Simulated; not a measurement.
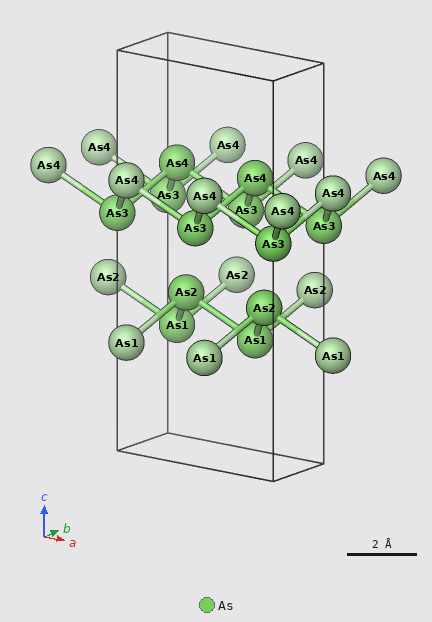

*The starting structure (ball-and-stick view of the 2 × 1 repeat of the cell, with the vacuum cut short, seen slightly off an axis; neighbours outside the cell are drawn fainter; atoms are numbered from 1 in the order of the input).*

Near neighbours in the crystal (not all of them lie inside the picture): As has 3 As at 2.52 Å.

**As: geometry relaxation (part 1 of 2)**

The run: geometry relaxation of As (slab, 4 atoms in the cell). Method and program: DFT PBE+D3(BJ), scalar-relativistic, plane waves, PAW, no spin polarisation.

The structure derives from an entry of the Crystallography Open Database. It belongs to a series of runs on one base structure; here: clean surface, atoms relaxed. Figures and captions count atoms from 1; the log counts them from 0 in places.

**The input**
```yaml
crystal:
  lattice:
    - [3.75949892, 0.0, 0.0]
    - [-1.87974946, 3.25582157, 0.0]
    - [0.0, 0.0, 22.7589127554]
  atoms:
    - { symbol: As, position: [0.33333333, 0.66666667, 0.3954494706] }
    - { symbol: As, position: [0.66666667, 0.33333333, 0.4513898703] }
    - { symbol: As, position: [0.0, 0.0, 0.5486101297] }
    - { symbol: As, position: [0.33333333, 0.66666667, 0.6045505294] }
basis:
  ecutwfc: 420.0
  fft_grid_basis: typed
kpoints:
  mp_grid: { grid: [9, 9, 1] }
hamiltonian:
  xc: pbe
  dispersion: d3bj
  pseudopotentials: { kind: paw }
scf:
  occupations: { method: gaussian, width: 0.05 }
output:
  forces: true
  eigenvalues: true
efield:
  axis: 3
  dipole_correction: true
  ramp_width: 0.04
relax:
  adjacent_minimum: "off"
  f_tol: 0.04
  max_steps: 40
```

Launch command:
```bash
dft run input.yaml --threads 1 --pin off --max-ram 2211MiB --backend cpu --events-out ev --progress --plain --runs-dir out
```

**The program's output**
```
Engine: dft, aarch64-unknown-linux-gnu
Pseudopotentials: kind: paw
Pseudopotential: As, paw, valence charge 15, recommended cutoff 420 eV (normal), As.paw
Functional definition: PBE
  parameter kappa = 0.804
  parameter beta = 0.06672455060314922
  exchange = pbe_x(kappa = kappa, mu = beta*pi^2/3)
  correlation = pbe_c(beta = beta)
Crystal: 4 atoms, lattice volume = 278.575 Å³
Basis set: ecut = 420 eV, 5465 PW (Γ), exchange–correlation on 54×54×320 points (8 copies of the dense FFT grid, shifted against one another)
Bands: 36, of which v1, the nominal top of the filled ones, is band 30 counted from 1 (29 counted from 0)
Symmetry: 6 space group operations
k-points: 12 of 81 (time reversal used)
Non-local potential: As, projectors of the file, l = 0: 2, l = 1: 2, l = 2: 3, l = 3: 1
PAW form: soft (Blöchl's): semilocal exchange-correlation on the pseudo side does not see the compensation charge
PAW one-centre angular grid: As, 590 points (default); XC on 64 Gauss nodes
Initial density: superposition of atomic densities (neutral atoms: chi_scale 0, normalization atom), corrected by the library's trained network
Initial wavefunctions: pseudopotential atomic-orbital guess
Functional: x = pbe(κ = 0.804, μ = 0.2195149727645171), c = pbe(β = 0.06672455060314922)
SCF iter   1: F=—  HF=-19425.596626 eV  |F-HF|=—  |Δ(HF+E_count)|=         —  Δρ=1.41e-3  dr2=1.74e-2  ethr=1.77e-3  p=-0.000 e·Å  D=-1.30e-14 V/Å  ΔV_dip=0.00 eV  dr2_dipole=4.06e-8  V_vac-E_F(+/−)=4.27/4.27 eV  ⟨swp⟩=7.8  Hψ=1912  notcnv=0
efield: sawtooth ramp at fractional position 0.9800 (placed from the atoms, in the widest stretch of the axis that holds none; the zero of the levels goes with the place), width 0.0400; the density the first Hamiltonian is built on has a dipole p = -0.000 e·Å; the dipole correction subtracts the counter field D = -1.30e-14 V/Å, which shifts the + side's vacuum level by +0.00 eV against the − side's; the planar-averaged density in the ramp window peaks in size at 1.1e-6 e/Å³
preconditioner: auto → LDOS  [insulator: Δε(μ)=0.324 eV  Ē_g=8.936 eV  σ=0.050 eV  W_gap=0.83  n_scr=56 (ndim 8)  ℏωp=9.9 eV  f_vac=0.645  D(μ)=1.05/eV (n_scr^D=4)  ε∞_Penn≈2.2  β→1.0]
SCF iter   2: F=—  HF=-19425.598014 eV  |F-HF|=—  |Δ(HF+E_count)|=   1.39e-3  Δρ=1.41e-3  dr2=1.90e-2  ethr=2.90e-5  p=0.000 e·Å  D=1.55e-5 V/Å  ΔV_dip=-0.00 eV  dr2_dipole=2.19e-8  V_vac-E_F(+/−)=4.48/4.48 eV  ⟨swp⟩=2.5  Hψ=824  notcnv=0  defer=20
SCF iter   3: F=—  HF=-19425.593966 eV  |F-HF|=—  |Δ(HF+E_count)|=   4.05e-3  Δρ=2.26e-4  dr2=6.02e-4  ethr=2.90e-5  p=0.000 e·Å  D=1.59e-5 V/Å  ΔV_dip=-0.00 eV  dr2_dipole=1.75e-8  V_vac-E_F(+/−)=4.42/4.42 eV  ⟨swp⟩=2.0  Hψ=562  notcnv=0  defer=20
iter 4 did not close the SCF: its close was put off for the readings that it lacked (scf_convergence_deferred on its scf_iter line)
SCF iter   4: F=-19425.593880 eV  HF=-19425.593887 eV  |F-HF|=6.22e-6  |Δ(HF+E_count)|=   7.96e-5  Δρ=4.88e-5  dr2=1.04e-5  ethr=1.00e-6  p=0.000 e·Å  D=2.64e-6 V/Å  ΔV_dip=-0.00 eV  dr2_dipole=1.20e-10  V_vac-E_F(+/−)=4.43/4.43 eV  ⟨swp⟩=2.8  Hψ=710  notcnv=0  defer=20
iter 5 did not close the SCF: its close was put off for the readings that it lacked (scf_convergence_deferred on its scf_iter line)
SCF iter   5: F=-19425.593885 eV  HF=-19425.593885 eV  |F-HF|=2.17e-8  |Δ(HF+E_count)|=   1.61e-6  Δρ=1.17e-5  dr2=6.65e-7  ethr=1.74e-8  p=0.000 e·Å  D=4.66e-7 V/Å  ΔV_dip=-0.00 eV  dr2_dipole=1.63e-11  V_vac-E_F(+/−)=4.43/4.43 eV  ⟨swp⟩=2.1  Hψ=774  notcnv=0  defer=20
SCF iter   6: F=-19425.593885 eV  HF=-19425.593885 eV  |F-HF|=3.85e-8  |Δ(HF+E_count)|=   4.28e-7  Δρ=2.54e-6  dr2=1.69e-8  ethr=1.11e-9  p=0.000 e·Å  D=2.91e-7 V/Å  ΔV_dip=-0.00 eV  dr2_dipole=1.07e-11  V_vac-E_F(+/−)=4.43/4.43 eV  ⟨swp⟩=7.2  Hψ=1514  notcnv=0
SCF 1 converged in 6 iterations: F = -19425.593885 eV  dr2 = 1.69e-8
  greatest PAW one-centre occupation: 0.999 electrons in one spin orbital (limit 2), on the As atom at site 1 (counted from 0), in its partial waves of l = 2
relax step   1: F+E_penalty+E_count = -19425.59388542 eV  Δ(F+E_penalty+E_count) = +0.000e0 eV  max|allowed force component| = 4.566e-1 eV/Å  Δτ_max = 0.0000 Å  (6 SCF iters, dr2 threshold 4.00e-5 eV, accepted)
Initial density: handed on by an earlier stage of this run
Initial wavefunctions: those handed on with the density
iter 1 solved again at ethr=2.55e-5 eV; its pass at ethr=3.10e-3 eV (dr2=1.53e-2 eV) is discarded
SCF iter   1: F=—  HF=-19425.596909 eV  |F-HF|=—  |Δ(HF+E_count)|=         —  Δρ=2.81e-3  dr2=1.58e-2  ethr=2.55e-5  p=0.000 e·Å  D=2.91e-7 V/Å  ΔV_dip=-0.00 eV  dr2_dipole=1.65e-11  V_vac-E_F(+/−)=4.49/4.49 eV  ⟨swp⟩=2.0  Hψ=1555  notcnv=0  defer=16
efield: sawtooth ramp at fractional position 0.9800 (handed on by an earlier solve), width 0.0400; the density the first Hamiltonian is built on has a dipole p = 0.000 e·Å; the dipole correction subtracts the counter field D = 2.91e-7 V/Å, which shifts the + side's vacuum level by -0.00 eV against the − side's; the planar-averaged density in the ramp window peaks in size at 9.3e-8 e/Å³
preconditioner: auto → LDOS  [insulator: Δε(μ)=0.097 eV  Ē_g=8.903 eV  σ=0.050 eV  W_gap=0.78  n_scr=56 (ndim 8)  ℏωp=9.9 eV  f_vac=0.646  D(μ)=0.48/eV (n_scr^D=4)  ε∞_Penn≈2.2  β→1.0]
SCF iter   2: F=—  HF=-19425.597974 eV  |F-HF|=—  |Δ(HF+E_count)|=   1.07e-3  Δρ=1.13e-3  dr2=1.61e-2  ethr=2.55e-5  p=-0.000 e·Å  D=-4.18e-7 V/Å  ΔV_dip=0.00 eV  dr2_dipole=6.32e-11  V_vac-E_F(+/−)=4.33/4.33 eV  ⟨swp⟩=2.4  Hψ=825  notcnv=0  defer=17
SCF iter   3: F=—  HF=-19425.596154 eV  |F-HF|=—  |Δ(HF+E_count)|=   1.82e-3  Δρ=7.39e-4  dr2=1.14e-2  ethr=2.55e-5  p=0.000 e·Å  D=5.02e-7 V/Å  ΔV_dip=-0.00 eV  dr2_dipole=5.00e-11  V_vac-E_F(+/−)=4.47/4.47 eV  ⟨swp⟩=2.1  Hψ=555  notcnv=0  defer=17
SCF iter   4: F=—  HF=-19425.594753 eV  |F-HF|=—  |Δ(HF+E_count)|=   1.40e-3  Δρ=2.34e-4  dr2=8.71e-4  ethr=1.90e-5  p=0.000 e·Å  D=1.13e-7 V/Å  ΔV_dip=-0.00 eV  dr2_dipole=2.44e-12  V_vac-E_F(+/−)=4.43/4.43 eV  ⟨swp⟩=2.0  Hψ=458  notcnv=0  defer=19
SCF iter   5: F=—  HF=-19425.594627 eV  |F-HF|=—  |Δ(HF+E_count)|=   1.26e-4  Δρ=6.22e-5  dr2=5.40e-5  ethr=1.45e-6  p=0.000 e·Å  D=1.23e-7 V/Å  ΔV_dip=-0.00 eV  dr2_dipole=9.72e-13  V_vac-E_F(+/−)=4.42/4.42 eV  ⟨swp⟩=2.0  Hψ=465  notcnv=0  defer=19
SCF iter   6: F=-19425.594620 eV  HF=-19425.594621 eV  |F-HF|=5.82e-7  |Δ(HF+E_count)|=   6.84e-6  Δρ=7.57e-6  dr2=5.54e-7  ethr=2.17e-8  p=-0.000 e·Å  D=-1.08e-7 V/Å  ΔV_dip=0.00 eV  dr2_dipole=3.20e-12  V_vac-E_F(+/−)=4.42/4.42 eV  ⟨swp⟩=9.3  Hψ=1948  notcnv=0
SCF 2 converged in 6 iterations: F = -19425.594620 eV  dr2 = 5.54e-7
relax step   2: F+E_penalty+E_count = -19425.59462005 eV  Δ(F+E_penalty+E_count) = -7.346e-4 eV  max|allowed force component| = 4.029e-1 eV/Å  Δτ_max = 0.0907 Å  (6 SCF iters, dr2 threshold 1.30e-5 eV, accepted)
SCF iter   1: F=—  HF=-19425.611246 eV  |F-HF|=—  |Δ(HF+E_count)|=         —  Δρ=1.47e-3  dr2=3.64e-3  ethr=7.76e-5  p=-0.000 e·Å  D=-1.08e-7 V/Å  ΔV_dip=0.00 eV  dr2_dipole=4.31e-12  V_vac-E_F(+/−)=4.41/4.41 eV  ⟨swp⟩=4.5  Hψ=920  notcnv=0  defer=20
efield: sawtooth ramp at fractional position 0.9800 (handed on by an earlier solve), width 0.0400; the density the first Hamiltonian is built on has a dipole p = -0.000 e·Å; the dipole correction subtracts the counter field D = -1.08e-7 V/Å, which shifts the + side's vacuum level by +0.00 eV against the − side's; the planar-averaged density in the ramp window peaks in size at 1.5e-8 e/Å³
preconditioner: auto → LDOS  [insulator: Δε(μ)=0.396 eV  Ē_g=8.900 eV  σ=0.050 eV  W_gap=0.86  n_scr=56 (ndim 8)  ℏωp=9.9 eV  f_vac=0.643  D(μ)=1.10/eV (n_scr^D=6)  ε∞_Penn≈2.2  β→1.0]
SCF iter   2: F=—  HF=-19425.611271 eV  |F-HF|=—  |Δ(HF+E_count)|=   2.48e-5  Δρ=4.06e-4  dr2=1.81e-3  ethr=6.07e-6  p=0.000 e·Å  D=1.07e-7 V/Å  ΔV_dip=-0.00 eV  dr2_dipole=4.49e-12  V_vac-E_F(+/−)=4.45/4.45 eV  ⟨swp⟩=2.0  Hψ=692  notcnv=0  defer=20
SCF iter   3: F=—  HF=-19425.611015 eV  |F-HF|=—  |Δ(HF+E_count)|=   2.56e-4  Δρ=1.75e-4  dr2=3.93e-4  ethr=3.01e-6  p=-0.000 e·Å  D=-2.95e-8 V/Å  ΔV_dip=0.00 eV  dr2_dipole=2.09e-13  V_vac-E_F(+/−)=4.43/4.43 eV  ⟨swp⟩=2.1  Hψ=525  notcnv=0  defer=20
SCF iter   4: F=—  HF=-19425.610961 eV  |F-HF|=—  |Δ(HF+E_count)|=   5.42e-5  Δρ=5.46e-5  dr2=2.86e-5  ethr=6.55e-7  p=-0.000 e·Å  D=-2.03e-8 V/Å  ΔV_dip=0.00 eV  dr2_dipole=7.89e-14  V_vac-E_F(+/−)=4.43/4.43 eV  ⟨swp⟩=2.0  Hψ=463  notcnv=0  defer=20
SCF iter   5: F=-19425.610954 eV  HF=-19425.610955 eV  |F-HF|=8.05e-7  |Δ(HF+E_count)|=   5.29e-6  Δρ=9.54e-6  dr2=1.04e-6  ethr=1.69e-8  p=-0.000 e·Å  D=-1.49e-9 V/Å  ΔV_dip=0.00 eV  dr2_dipole=3.87e-14  V_vac-E_F(+/−)=4.43/4.43 eV  ⟨swp⟩=11.3  Hψ=1778  notcnv=0
SCF 3 converged in 5 iterations: F = -19425.610954 eV  dr2 = 1.04e-6
relax step   3: F+E_penalty+E_count = -19425.61095447 eV  Δ(F+E_penalty+E_count) = -1.633e-2 eV  max|allowed force component| = 4.288e-2 eV/Å  Δτ_max = 0.0473 Å  (5 SCF iters, dr2 threshold 1.01e-5 eV, accepted)
SCF iter   1: F=—  HF=-19425.611249 eV  |F-HF|=—  |Δ(HF+E_count)|=         —  Δρ=3.53e-4  dr2=1.56e-4  ethr=3.27e-6  p=-0.000 e·Å  D=-1.49e-9 V/Å  ΔV_dip=0.00 eV  dr2_dipole=1.46e-14  V_vac-E_F(+/−)=4.43/4.43 eV  ⟨swp⟩=2.8  Hψ=808  notcnv=0  defer=20
efield: sawtooth ramp at fractional position 0.9800 (handed on by an earlier solve), width 0.0400; the density the first Hamiltonian is built on has a dipole p = -0.000 e·Å; the dipole correction subtracts the counter field D = -1.49e-9 V/Å, which shifts the + side's vacuum level by +0.00 eV against the − side's; the planar-averaged density in the ramp window peaks in size at 9.3e-8 e/Å³
preconditioner: auto → LDOS  [insulator: Δε(μ)=0.377 eV  Ē_g=8.893 eV  σ=0.050 eV  W_gap=0.84  n_scr=56 (ndim 8)  ℏωp=9.9 eV  f_vac=0.643  D(μ)=1.09/eV (n_scr^D=6)  ε∞_Penn≈2.3  β→1.0]
SCF iter   2: F=—  HF=-19425.611265 eV  |F-HF|=—  |Δ(HF+E_count)|=   1.63e-5  Δρ=6.62e-5  dr2=5.30e-5  ethr=2.60e-7  p=-0.000 e·Å  D=-6.29e-9 V/Å  ΔV_dip=0.00 eV  dr2_dipole=2.31e-16  V_vac-E_F(+/−)=4.43/4.43 eV  ⟨swp⟩=2.0  Hψ=649  notcnv=0  defer=20
SCF iter   3: F=—  HF=-19425.611263 eV  |F-HF|=—  |Δ(HF+E_count)|=   2.57e-6  Δρ=3.79e-5  dr2=2.05e-5  ethr=8.84e-8  p=-0.000 e·Å  D=-9.20e-9 V/Å  ΔV_dip=0.00 eV  dr2_dipole=3.86e-14  V_vac-E_F(+/−)=4.43/4.43 eV  ⟨swp⟩=2.0  Hψ=520  notcnv=0  defer=20
SCF iter   4: F=—  HF=-19425.611260 eV  |F-HF|=—  |Δ(HF+E_count)|=   2.32e-6  Δρ=1.49e-5  dr2=3.01e-6  ethr=3.42e-8  p=-0.000 e·Å  D=-6.58e-9 V/Å  ΔV_dip=0.00 eV  dr2_dipole=6.94e-15  V_vac-E_F(+/−)=4.43/4.43 eV  ⟨swp⟩=2.0  Hψ=460  notcnv=0  defer=20
SCF iter   5: F=—  HF=-19425.611260 eV  |F-HF|=—  |Δ(HF+E_count)|=   3.92e-7  Δρ=3.27e-6  dr2=1.47e-7  ethr=5.01e-9  p=-0.000 e·Å  D=-8.15e-9 V/Å  ΔV_dip=0.00 eV  dr2_dipole=5.31e-15  V_vac-E_F(+/−)=4.43/4.43 eV  ⟨swp⟩=2.0  Hψ=466  notcnv=0  defer=20
SCF iter   6: F=-19425.611260 eV  HF=-19425.611260 eV  |F-HF|=1.75e-9  |Δ(HF+E_count)|=   1.56e-8  Δρ=4.96e-7  dr2=1.91e-9  ethr=1.67e-10  p=-0.000 e·Å  D=-2.61e-9 V/Å  ΔV_dip=0.00 eV  dr2_dipole=7.94e-15  V_vac-E_F(+/−)=4.43/4.43 eV  ⟨swp⟩=9.8  Hψ=1675  notcnv=0
SCF 4 converged in 6 iterations: F = -19425.611260 eV  dr2 = 1.91e-9
relax step   4: F+E_penalty+E_count = -19425.61125994 eV  Δ(F+E_penalty+E_count) = -3.055e-4 eV  max|allowed force component| = 2.626e-3 eV/Å  Δτ_max = 0.0093 Å  (6 SCF iters, accepted)
```

Run time: the PBE+D3(BJ) relaxation behind this (4 atoms in its input) took 67 s of wall time on one thread of Arm Neoverse N1, with a peak memory of 0.44 GiB. The host was shared, and the program was a development build.
